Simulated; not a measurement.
# Which axis? Three views of LaGaO₃

LaGaO₃, trigonal, space group R3̄c (No. 167); a = 5.523 Å and c = 13.275 Å. The picture shows the structure after relaxing cell and atoms with PBEsol.

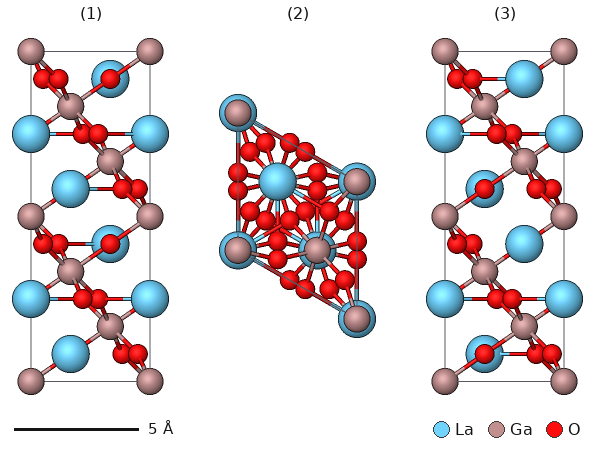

**Which panel looks down c?** Panel (2). Down c the outline of a hexagonal cell is a rhombus with angles of 60° and 120°, 5.52 Å on a side. The other two show rectangles of 4.78 by 13.27 Å, since a and b make an angle of 120° and so one of them is seen foreshortened.

Atoms that lie behind one another merge in such a view: the 50 balls drawn show at 30 places down a, 30 places down b and 28 places down c.

Whether LaGaO₃ takes this structure at room conditions isn't tested here.

Run time: 31 s on 4 threads of Arm Neoverse V1, shared host (cell relaxation, PBEsol, LaGaO3, 10 atoms, k-mesh 6×6×6, cutoff 420 eV).
